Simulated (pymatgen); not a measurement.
# CrFeAs: X-ray and neutron lines compared

CrFeAs, hexagonal, space group P6̄2m (No. 189), with a = 6.069 Å and c = 3.684 Å (computed by DFT). Both patterns were computed from this one structure by kinematic theory, for Cu Kα₁ radiation (1.5406 Å) and neutrons of 1.1545 Å (nuclear scattering alone). The axis Q = 4π sin θ/λ doesn’t depend on the wavelength, so lines of the same planes stand at the same place.

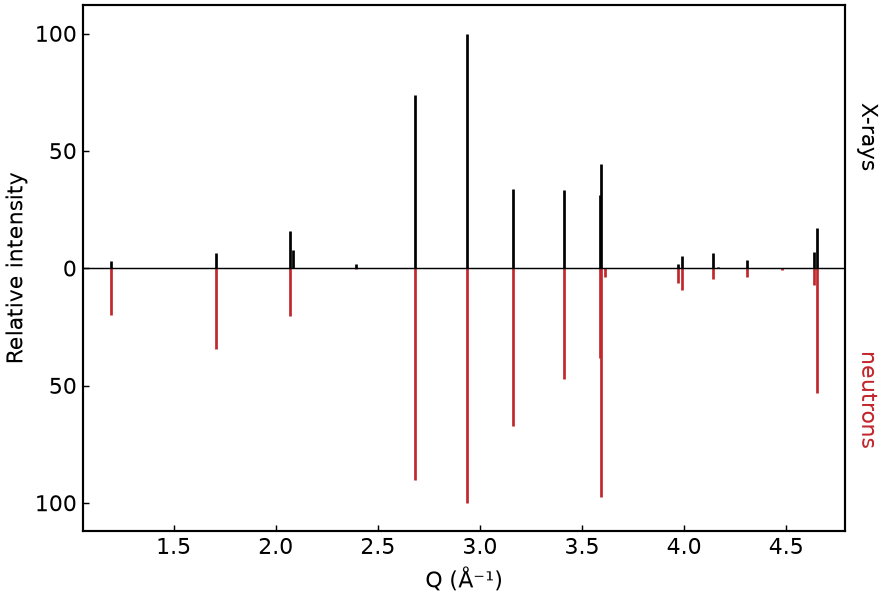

(201), at d = 2.139 Å, is the strongest line with both in the range shown. (211) goes from 44 % with X-rays to 97 % with neutrons. X-rays scatter from electrons, so As with 33 of them outweighs Cr with 24, and the atoms' scattering falls off towards high Q. Neutrons scatter from nuclei, without such a fall-off, and with scattering lengths that have nothing to do with the number of electrons: 6.6 fm for As, 9.4 fm for Fe and 3.6 fm for Cr. The X-ray pattern was computed with the atoms at rest, the neutron pattern with B factors of 1.1 to 1.5 Å². Both patterns are scaled to their strongest line in the range shown; lines under about 0.5 % are missing.

Wall times of the underlying runs (pymatgen, CrFeAs), all on 1 thread of Arm Neoverse V2, shared host:

| run | wall time |
| --- | --- |
| X-ray powder pattern | 1.2 s |
| neutron powder pattern | 1.2 s |
